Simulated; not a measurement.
# Phonon dispersion of KI by LDA and PBE+D3(BJ)

KI (space group Fm3̄m, No. 225). Each set was computed in Quantum ESPRESSO at the lattice constants that its functional gives at zero pressure. Both runs share their settings: phonons from the forces in 2 × 2 × 2 supercells with displaced atoms (a plane-wave cutoff of 544 eV and 4 × 4 × 4 k-points for the unit cell).

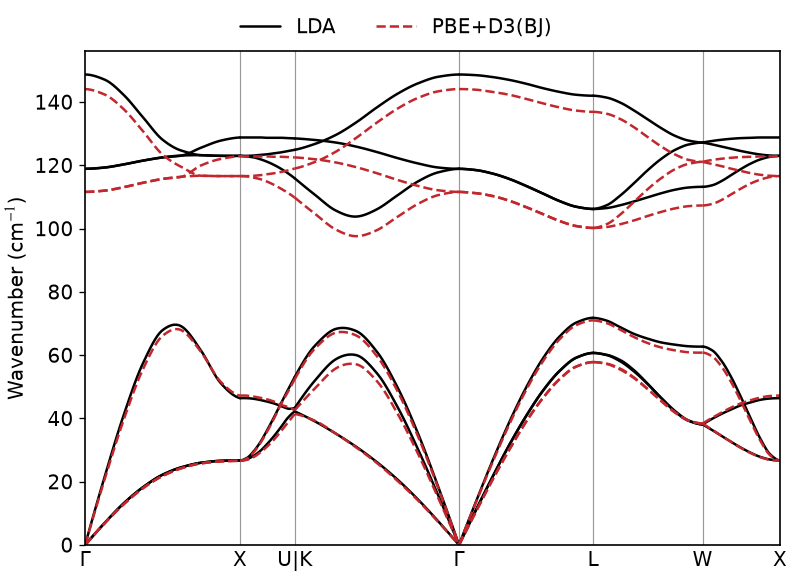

| functional | lattice constants | highest frequency on the path |
| --- | --- | --- |
| LDA | a = 6.784 Å | 149 cm⁻¹ |
| PBE+D3(BJ) | a = 6.945 Å | 144 cm⁻¹ |

LDA has the smaller cell and the higher top frequency, PBE+D3(BJ) the larger cell and the lower: 7.3 % more volume goes with a top frequency 3.1 % lower. At X the lowest branch lies at 26.7 cm⁻¹ (LDA) and 26.6 cm⁻¹ (PBE+D3(BJ)).

Wall times in the study that this comes from, which may hold more runs than are used here (KI, cutoff 40 Ry), on shared hosts:

| program | run | level | atoms | k-mesh | supercell | hardware | runs | wall time |
| --- | --- | --- | --- | --- | --- | --- | --- | --- |
| Quantum ESPRESSO's pw.x | SCF | LDA | 2 | 4×4×4 | – | 8 MPI ranks of Arm Neoverse N1 | 1 | 3.9 s |
| Quantum ESPRESSO's pw.x | cell relaxation | LDA | 2 | 6×6×6 | – | 8 MPI ranks of Arm Neoverse N1 | 1 | 44 s |
| Quantum ESPRESSO's pw.x | SCF | LDA | 2 | 8×8×8 | – | 8 MPI ranks of Arm Neoverse N1 | 1 | 19 s |
| Quantum ESPRESSO's ph.x | phonons by linear response | LDA | 2 | 8×8×8 | – | 8 MPI ranks of Arm Neoverse N1 | 1 | 2.6 min |
| Quantum ESPRESSO's pw.x | SCF | LDA | 16 in the unit cell | 2×2×2 | 2×2×2 | 4 MPI ranks of Arm Neoverse N1 | 2 | 7.2 to 8.1 min each |
| Quantum ESPRESSO's pw.x | SCF | PBE+D3(BJ) | 2 | 4×4×4 | – | 4 MPI ranks of Intel Xeon Platinum 8259CL at 2.50GHz (Skylake/Cascade Lake) | 1 | 5.9 s |
| Quantum ESPRESSO's pw.x | cell relaxation | PBE+D3(BJ) | 2 | 6×6×6 | – | 4 MPI ranks of Intel Xeon Platinum 8259CL at 2.50GHz (Skylake/Cascade Lake) | 1 | 49 s |
| Quantum ESPRESSO's pw.x | SCF | PBE+D3(BJ) | 2 | 8×8×8 | – | 4 MPI ranks of Intel Xeon Platinum 8259CL at 2.50GHz (Skylake/Cascade Lake) | 1 | 17 s |
| Quantum ESPRESSO's d3hess.x | Hessian of the dispersion term | PBE+D3(BJ) | 2 | 8×8×8 | – | 1 thread of Intel Xeon Platinum 8259CL at 2.50GHz (Skylake/Cascade Lake) | 1 | 2.3 s |
| Quantum ESPRESSO's ph.x | phonons by linear response | PBE+D3(BJ) | 2 | 8×8×8 | – | 4 MPI ranks of Intel Xeon Platinum 8259CL at 2.50GHz (Skylake/Cascade Lake) | 1 | 2.5 min |
| Quantum ESPRESSO's pw.x | SCF | PBE+D3(BJ) | 16 in the unit cell | 2×2×2 | 2×2×2 | 2 MPI ranks of Intel Xeon Platinum 8259CL at 2.50GHz (Skylake/Cascade Lake) | 2 | 5.5 to 5.8 min each |

Each time is that of one step. Some steps read the files of earlier runs, which need not all be listed here.

[This study's Quantum ESPRESSO runs used version 7.5.]
